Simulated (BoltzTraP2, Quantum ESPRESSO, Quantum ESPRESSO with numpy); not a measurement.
**What limits the mobility in LaN**

Aim: how strongly do carriers in LaN couple to the lattice, and what mobility can be expected? The cell was relaxed beforehand at this level; its volume lies 9.6 % under that of the starting entry.

Main program and level: Quantum ESPRESSO 7.5; DFT LDA, scalar-relativistic, plane waves, GBRV ultrasoft pseudopotentials.

## 1. The starting structure

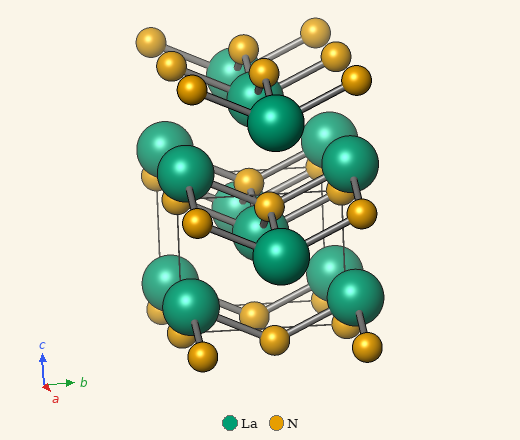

The cell as given, slightly off an axis (lanthanum teal, nitrogen orange). 2×1×2 cells are drawn. Some periodic images of atoms are drawn too.

Coordinates:

```cif
data_structure
_symmetry_space_group_name_H-M 'P4/nmm:1'
_symmetry_Int_Tables_number 129
_cell_length_a 4.3593
_cell_length_b 4.3593
_cell_length_c 3.5500
_cell_angle_alpha 90.000
_cell_angle_beta 90.000
_cell_angle_gamma 90.000
_cell_volume 67.46
loop_
_atom_site_label
_atom_site_type_symbol
_atom_site_symmetry_multiplicity
_atom_site_Wyckoff_symbol
_atom_site_fract_x
_atom_site_fract_y
_atom_site_fract_z
_atom_site_occupancy
La1 La 2 c 0.50000 0.00000 0.28467 1
N1 N 2 a 0.50000 0.50000 0.00000 1
```

## 2. Ground state

The self-consistent density of the unstrained cell, on which its band runs build.

File scf.in:

```
&control
   calculation = 'scf'
   prefix = 'x'
   outdir = './tmp'
   pseudo_dir = './pseudo'
   tprnfor = .true.
   tstress = .true.
/
&system
   ibrav = 0
   nat = 4
   ntyp = 2
   ecutwfc = 45.0
   ecutrho = 270.0
   occupations = 'fixed'
   nbnd = 18
/
&electrons
   conv_thr = 1.0d-12
   mixing_beta = 0.7
   electron_maxstep = 100
/
ATOMIC_SPECIES
 La    138.9055  La.upf
 N      14.0070  N.upf
CELL_PARAMETERS angstrom
     4.359285046    0.000000000    0.000000000
     0.000000000    4.359285046    0.000000000
     0.000000000    0.000000000    3.550002041
ATOMIC_POSITIONS crystal
 La     0.500000000   0.000000000   0.284665445
 La     0.000000000   0.500000000   0.715334555
 N      0.500000000   0.500000000   0.000000000
 N      0.000000000   0.000000000   0.000000000
K_POINTS automatic
 6 6 6 0 0 0
```

Run with:

```bash
$ OMP_NUM_THREADS=1 mpirun -n 4 pw.x -nk 4 -in scf.in > scf.out
```

The program printed:

```text
Program PWSCF v.7.5

     This program is part of the open-source Quantum ESPRESSO suite
     for quantum simulation of materials; please cite
         "P. Giannozzi et al., J. Phys.:Condens. Matter 21 395502 (2009);
         "P. Giannozzi et al., J. Phys.:Condens. Matter 29 465901 (2017);
         "P. Giannozzi et al., J. Chem. Phys. 152 154105 (2020);
     in publications or presentations arising from this work. More details at

     Message from routine setup:
[...]
Computing stress (Cartesian axis) and pressure

     negative rho (up, down):  1.027E-01 0.000E+00
          total   stress  (Ry/bohr**3)                   (kbar)     P=        0.45
   0.00000284   0.00000000   0.00000000            0.42        0.00        0.00
   0.00000000   0.00000284   0.00000000            0.00        0.42        0.00
   0.00000000   0.00000000   0.00000354            0.00        0.00        0.52

     Writing all to output data dir ./tmp/x.save/ :
     XML data file, charge density, pseudopotentials, collected wavefunctions

   JOB DONE.
[key lines of the parts left out:]
!    total energy              =    -245.11500411 Ry
convergence has been achieved in  18 iterations
```

Wall time 21 s (4 MPI ranks of Arm Neoverse V2, shared host); peak memory 0.15 GiB.

A gap read on the k-mesh alone can miss the band edges.

Numbers from this step:

| Item | Value |
| --- | --- |
| free energy | -3334.9595 eV |
| energy per atom | -833.7399 eV |
| volume per atom | 16.87 Å³ |
| pressure | 0.04533 GPa |
| gap on the ground-state mesh | 1.176 eV |

At this level the gap is 1.18 eV on the k-mesh of the self-consistent run, which can miss the band edges.

## 3. Curvature at the band edges

The curvature is taken from levels at small steps around each extremum, in 13 directions and at two step lengths.

File bands.in:

```
&control
  verbosity = 'high'
   calculation = 'bands'
   prefix = 'x'
   outdir = './tmp'
   pseudo_dir = './pseudo'
/
&system
  nbnd = 26
   ibrav = 0
   nat = 4
   ntyp = 2
   ecutwfc = 45.0
   ecutrho = 270.0
   occupations = 'fixed'
/
&electrons
  diago_full_acc = .true.
  diago_thr_init = 1.0d-9
   conv_thr = 1.0d-12
   mixing_beta = 0.7
   electron_maxstep = 100
/
ATOMIC_SPECIES
 La    138.9055  La.upf
 N      14.0070  N.upf
CELL_PARAMETERS angstrom
     4.359285046    0.000000000    0.000000000
     0.000000000    4.359285046    0.000000000
     0.000000000    0.000000000    3.550002041
ATOMIC_POSITIONS crystal
 La     0.500000000   0.000000000   0.284665445
 La     0.000000000   0.500000000   0.715334555
 N      0.500000000   0.500000000   0.000000000
 N      0.000000000   0.000000000   0.000000000
K_POINTS crystal
 159
   0.000000000  0.000000000  0.000000000 1
   0.005550414  0.000000000  0.000000000 1
   0.000000000  0.005550414  0.000000000 1
   0.000000000  0.000000000  0.004520003 1
   0.003924735  0.003924735  0.000000000 1
   0.003924735 -0.003924735  0.000000000 1
   0.003924735  0.000000000  0.003196125 1
   0.003924735  0.000000000 -0.003196125 1
      [... 151 more points cut here ...]
```

Run with:

```bash
$ OMP_NUM_THREADS=1 mpirun -n 4 pw.x -nk 4 -in bands.in > bands.out
```

The program printed:

```text
[banner, memory and clock lines left out]
Program PWSCF v.7.5

     Atomic positions and unit cell read from directory:
     ./tmp/x.save/

     Message from routine setup:
     using ibrav=0 with symmetry is DISCOURAGED, use correct ibrav instead

     G-vector sticks info

     bravais-lattice index     =            0
     lattice parameter (alat)  =       8.2379  a.u.
     unit-cell volume          =     455.2561 (a.u.)^3
     number of atoms/cell      =            4
     number of atomic types    =            2
     number of electrons       =        32.00
[...]
k = 0.0056 0.0000 0.0000 (  2303 PWs)   bands (ev):

[...]
17.1076  17.1109

          k = 0.0000 0.0056 0.0000 (  2303 PWs)   bands (ev):

[...]
17.1076  17.1109

          k = 0.0000 0.0000 0.0056 (  2303 PWs)   bands (ev):

[...]
17.1078  17.1078

     [... levels at further points cut ...]
          k = 0.2253 0.1612-0.0320 (  2323 PWs)   bands (ev):

[...]
2.0365   2.9003  10.6701  11.5169  11.6906  11.8315  11.9160  13.2764
    15.2705  15.6356  15.8836  16.2949  16.4918  16.8889  17.1463  17.1551
    17.2714  17.5400

     XML data file, pseudopotentials, collected wavefunctions
```

Elapsed: 44 s, on 4 MPI ranks; peak memory 0.12 GiB; 2.9 min of CPU time.

Numbers from this step:

```
gap                             : 1.165 eV
least direct gap at the extrema : 1.434 eV
```

Principal masses from central differences at 0.008 and 0.03 1/Å; none where several bands meet, where no mass tensor could be fitted or where the gap at the point is too small for a parabola; 0.04 and 0.08 1/Å away from Γ, where the plane-wave count jumps with k. Band extrema:

| band | point | k1 | k2 | k3 | valleys in the zone | degeneracy | E - E_VBM (eV) | direct gap there (eV) | m1 (m_e) | m2 (m_e) | m3 (m_e) | DOS mass of one valley (m_e) | conductivity mass (m_e) | non-parabolicity (1/eV) |
| --- | --- | --- | --- | --- | --- | --- | --- | --- | --- | --- | --- | --- | --- | --- |
| conduction | Γ | 0 | 0 | 0 | 1 | 1 | 1.165 | 1.434 | 0.394 | 0.394 | 1.65 | 0.635 | 0.528 | - |
| conduction | Γ-M 0.69 | 0.3453 | 0.3453 | 0 | 4 | 1 | 1.716 | 2.053 | 0.489 | 0.527 | 1.22 | 0.679 | 0.63 | - |
| valence | Γ-M 0.39 | 0.1932 | 0.1932 | 0 | 4 | 1 | 0 | 1.927 | 0.466 | 0.984 | 1.09 | 0.794 | 0.736 | - |

The refined gap is 1.165 eV, 11 meV under the value on the ground-state mesh, which misses an extremum. Spin–orbit coupling is left out, and with these heavy atoms it can move the edges and change the masses.

## 4. Deformation potentials

Levels of different cells share no zero. Differences between bands need none; single edges are taken against the potential at the nuclei.

This step: DFT LDA, scalar-relativistic, plane waves, GBRV ultrasoft pseudopotentials (Quantum ESPRESSO with numpy post-processing).

Numbers from this step:

```
modulus for uniform scaling (Voigt)     : 86.2 GPa
conduction volume potential             : 4.769 eV, from the electrostatic potential at the nuclei
valence volume potential                : 1.723 eV, from the electrostatic potential at the nuclei
bulk modulus                            : 67.2 GPa
volume deformation potential of the gap : 3.046 eV, dE_gap/dlnV
pressure coefficient of the gap         : -82.6 meV/GPa
```

Central differences at +-0.01; hydro per unit volume strain; mean over a degenerate set; potential at the nuclei: smooth potential under a Gaussian of 0.2 Å, mean over atoms; neither reference gives absolute potentials. Deformation, by row:

| strain | band | point | kx (Å⁻¹) | ky (Å⁻¹) | kz (Å⁻¹) | dE/d(strain), from the electrostatic potential at the nuclei (eV) | the same from the deepest semicore band (eV) | lowest branch less the mean (eV) | highest branch less the mean (eV) |
| --- | --- | --- | --- | --- | --- | --- | --- | --- | --- |
| hydro | conduction | Γ | 0 | 0 | 0 | 4.769 | - | - | - |
| hydro | conduction | Γ-M 0.69 | -0.498 | -0.498 | 0 | 1.365 | - | - | - |
| hydro | valence | Γ-M 0.39 | -0.278 | -0.278 | 0 | 1.723 | - | - | - |
| zz | conduction | Γ | 0 | 0 | 0 | 8.657 | - | - | - |
| zz | conduction | Γ-M 0.69 | -0.498 | -0.498 | 0 | 2.46 | - | - | - |
| zz | valence | Γ-M 0.39 | -0.278 | -0.278 | 0 | 0.058 | - | - | - |

One per cent more volume, by uniform scaling, moves the gap of 1.17 eV by +30 meV.

## 5. Zone-centre phonons and dielectric response

The response to fields and displacements at Γ gives ε∞, the Born charges and the optical modes.

This step: DFT LDA, scalar-relativistic, plane waves, GBRV ultrasoft pseudopotentials (Quantum ESPRESSO 7.5).

File ph.in:

```
phonons
&inputph
   prefix = 'x'
   outdir = './tmp'
   fildyn = 'g.dyn'
   tr2_ph = 1.0d-16
   epsil = .true.
/
0.000000000 0.000000000 0.000000000
```

scf.in is that of step 2.

Run with:

```bash
$ OMP_NUM_THREADS=1 mpirun -n 4 ph.x -nk 4 -in ph.in > ph.out
```

The program printed:

```text
[banner, memory and clock lines left out]
Program PHONON v.7.5

     ./tmp/x.save/

     IMPORTANT: XC functional enforced from input :
     Exchange-correlation= PZ
                           (   1   1   0   0   0   0   0)
     Any further DFT definition will be discarded
     Please, verify this is what you really want

     G-vector sticks info

     Check: negative core charge=   -0.000002

     negative rho (up, down):  1.027E-01 0.000E+00
     Reading collected, re-writing distributed wavefunctions in ./tmp/

     Number and degeneracy of irreps per q-point
[...]
**************************************************************************

     Mode symmetry, D_4h(4/mmm) point group:

     freq (   1-   2) =         -5.7  [cm-1]   --> E_u  X_5' M_5'  I
     freq (   3-   3) =         -5.5  [cm-1]   --> A_2u X_4' M_4'  I
     freq (   4-   5) =        158.5  [cm-1]   --> E_g  X_5  M_5   R
     freq (   6-   6) =        162.0  [cm-1]   --> A_1g X_1  M_1   R
     freq (   7-   7) =        241.7  [cm-1]   --> B_1g X_2  M_2   R
     freq (   8-   9) =        279.8  [cm-1]   --> E_u  X_5' M_5'  I
     freq (  10-  10) =        346.5  [cm-1]   --> A_2u X_4' M_4'  I
     freq (  11-  12) =        433.2  [cm-1]   --> E_g  X_5  M_5   R
```

It took 7.3 min on 4 MPI ranks; peak memory 0.19 GiB; 29 min of CPU time.

ε∞:

```
11.05  0.00  0.00
 0.00 11.05  0.00
 0.00  0.00  8.20
```

Born charge (rows field, columns displacement), before the sum rule (e), principal values of the symmetric part by kind of site:

| atom | atoms with these values | low | middle | high | mean |
| --- | --- | --- | --- | --- | --- |
| La1 | 2 | 2.86 | 4.77 | 4.77 | 4.13 |
| N3 | 2 | -4.79 | -4.79 | -2.86 | -4.15 |

In full for N3:

```
-4.79  0.00  0.00
 0.00 -4.79  0.00
 0.00  0.00 -2.86
```

Normalised displacements of the dynamical-matrix file; no sum rule. The modes at Γ (shares of kinetic energy by element, %) (negative means imaginary):

| mode | frequency (cm⁻¹) | symmetry | La % | N % |
| --- | --- | --- | --- | --- |
| 1 | -5.7 | E_u X_5' M_5' I | 91 | 9 |
| 2 | -5.7 | E_u X_5' M_5' I | 91 | 9 |
| 3 | -5.5 | A_2u X_4' M_4' I | 91 | 9 |
| 4 | 158.5 | E_g X_5 M_5 R | 100 | 0 |
| 5 | 158.5 | E_g X_5 M_5 R | 100 | 0 |
| 6 | 162.0 | A_1g X_1 M_1 R | 100 | 0 |
| 7 | 241.7 | B_1g X_2 M_2 R | 0 | 100 |
| 8 | 279.8 | E_u X_5' M_5' I | 9 | 91 |
| 9 | 279.8 | E_u X_5' M_5' I | 9 | 91 |
| 10 | 346.5 | A_2u X_4' M_4' I | 9 | 91 |
| 11 | 433.2 | E_g X_5 M_5 R | 0 | 100 |
| 12 | 433.2 | E_g X_5 M_5 R | 0 | 100 |

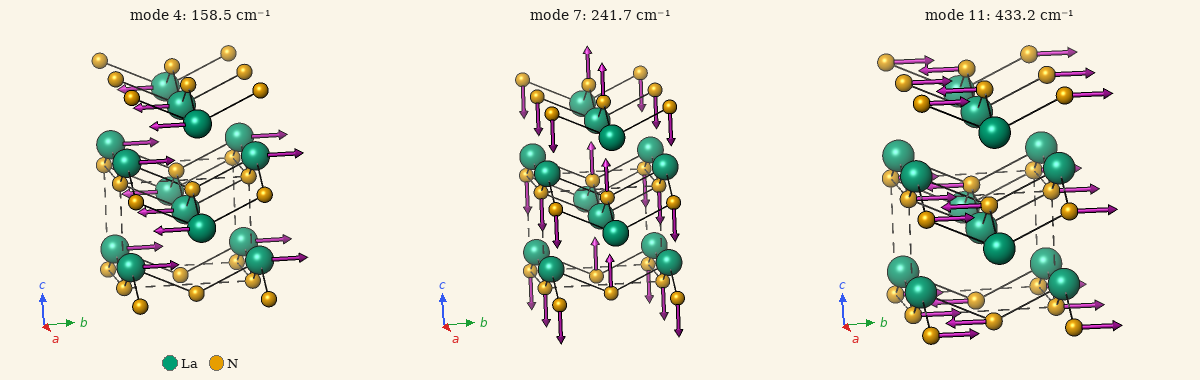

Displacement patterns of modes 4, 7 and 11 at Γ; arrows are exaggerated. 2×1×2 cells are drawn. Some periodic images of atoms are drawn too.

## 6. dynmat.x

The dynamical matrix is diagonalised with the sum rule, and the modes' dipoles give the ionic part of the static constant.

File dynmat.in:

```
&input
   fildyn = 'g.dyn'
   asr = 'simple'
   fileig = 'dynmat.eig'
   lperm = .true.
/
```

Run with:

```bash
$ dynmat.x -in dynmat.in > dynmat.out
```

The program printed:

```text
[banner, memory and clock lines left out]
Program DYNMAT v.7.5

     Reading Dynamical Matrix from file g.dyn
     ...Force constants read
     ...epsilon and Z* read
     A direction for q was not specified:TO-LO splitting will be absent

     Polarizability (A^3 units)
     multiply by 0.247971 for Clausius-Mossotti correction
        53.945867    0.000000    0.000000
         0.000000   53.945867    0.000000
         0.000000    0.000000   38.638042

     IR activities are in (D/A)^2/amu units

# mode   [cm-1]    [THz]      IR
    1     -0.00   -0.0000    0.0000
[...]
freq (    8) =       8.395609 [THz] =     280.047373 [cm-1]
[...]
freq (    9) =       8.395609 [THz] =     280.047373 [cm-1]
[...]
freq (   10) =      10.391363 [THz] =     346.618558 [cm-1]
[...]
freq (   11) =      12.992272 [THz] =     433.375539 [cm-1]
[...]
freq (   12) =      12.992272 [THz] =     433.375539 [cm-1]
[...]
(  0.706298   0.000000    -0.033798   0.000000     0.000000   0.000000   )
 ( -0.706298   0.000000     0.033798   0.000000    -0.000000   0.000000   )
 **************************************************************************
```

It took 0.48 s on 1 thread; peak memory 0.19 GiB.

Unit eigenvectors of the mass-weighted matrix after the sum rule; no LO-TO term. The modes at Γ (shares of kinetic energy by element, %):

| mode | frequency (cm⁻¹) | symmetry | La % | N % |
| --- | --- | --- | --- | --- |
| 1 | 0.0 | E_u X_5' M_5' I | 91 | 9 |
| 2 | 0.0 | E_u X_5' M_5' I | 91 | 9 |
| 3 | 0.0 | A_2u X_4' M_4' I | 91 | 9 |
| 4 | 158.6 | E_g X_5 M_5 R | 100 | 0 |
| 5 | 158.6 | E_g X_5 M_5 R | 100 | 0 |
| 6 | 162.0 | A_1g X_1 M_1 R | 100 | 0 |
| 7 | 241.9 | B_1g X_2 M_2 R | 0 | 100 |
| 8 | 280.0 | E_u X_5' M_5' I | 9 | 91 |
| 9 | 280.0 | E_u X_5' M_5' I | 9 | 91 |
| 10 | 346.6 | A_2u X_4' M_4' I | 9 | 91 |
| 11 | 433.4 | E_g X_5 M_5 R | 0 | 100 |
| 12 | 433.4 | E_g X_5 M_5 R | 0 | 100 |

Each mode apart, no LO-TO term. Lines of the infrared spectrum (strongest = 100):

| position (cm⁻¹) | lines merged | label | IR intensity, relative |
| --- | --- | --- | --- |
| 159 | 2 | E_g X_5 M_5 R | 0.0 |
| 162 | 1 | A_1g X_1 M_1 R | 0.0 |
| 242 | 1 | B_1g X_2 M_2 R | 0.0 |
| 280 | 2 | E_u X_5' M_5' I | 100 |
| 347 | 1 | A_2u X_4' M_4' I | 18 |
| 433 | 2 | E_g X_5 M_5 R | 0.0 |

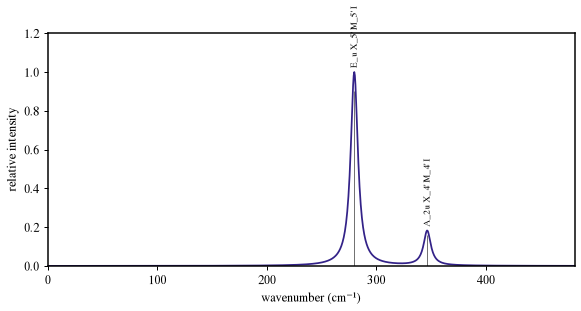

The infrared spectrum, broadened with Lorentzians of width 8 cm⁻¹; bars mark the lines.

ε₀ (ions relaxed, fixed cell):

```
44.42  0.00  0.00
 0.00 44.42  0.00
 0.00  0.00 16.02
```

## 7. Zone-centre modes with the field of longitudinal waves

File dynmat.in:

```
&input
   fildyn = 'g.dyn'
   asr = 'simple'
   fileig = 'dynmat.eig'
   q(1) = 1.0
   q(2) = 0.0
   q(3) = 0.0
/
```

Run with:

```bash
$ dynmat.x -in dynmat.in > dynmat.out
```

The program printed:

```text
[banner, memory and clock lines left out]
Program DYNMAT v.7.5

     Reading Dynamical Matrix from file g.dyn
     ...Force constants read
     ...epsilon and Z* read

     Polarizability (A^3 units)
     multiply by 0.247971 for Clausius-Mossotti correction
        53.945867    0.000000    0.000000
         0.000000   53.945867    0.000000
         0.000000    0.000000   38.638042

     IR activities are in (D/A)^2/amu units

# mode   [cm-1]    [THz]      IR
    1     -0.00   -0.0000    0.0000
    2      0.00    0.0000    0.0000
    3      0.00    0.0000    0.0000
[...]
freq (    8) =       8.395609 [THz] =     280.047373 [cm-1]
[...]
freq (    9) =      10.391363 [THz] =     346.618558 [cm-1]
[...]
freq (   10) =      12.992272 [THz] =     433.375539 [cm-1]
[...]
freq (   11) =      12.992272 [THz] =     433.375539 [cm-1]
[...]
freq (   12) =      16.834473 [THz] =     561.537572 [cm-1]
[...]
(  0.703539   0.000000     0.000000   0.000000     0.000000   0.000000   )
 (  0.703539   0.000000    -0.000000   0.000000    -0.000000   0.000000   )
 **************************************************************************
```

Run time: 0.48 s. Hardware: 1 thread; peak memory 0.19 GiB.

[end of part 1 of 2]

[Launcher and loader lines and one remark on files are left out of these logs.]

[Logs are printed without paths, hosts, clocks, repeated set-up lines and the standing remarks that a program may print on its own settings, such as how far it seeks lower states.]

[Hosts, paths, dates, database ids (printed as entryN), source tags and the programs' standing remarks are cut or masked in the printed files.]
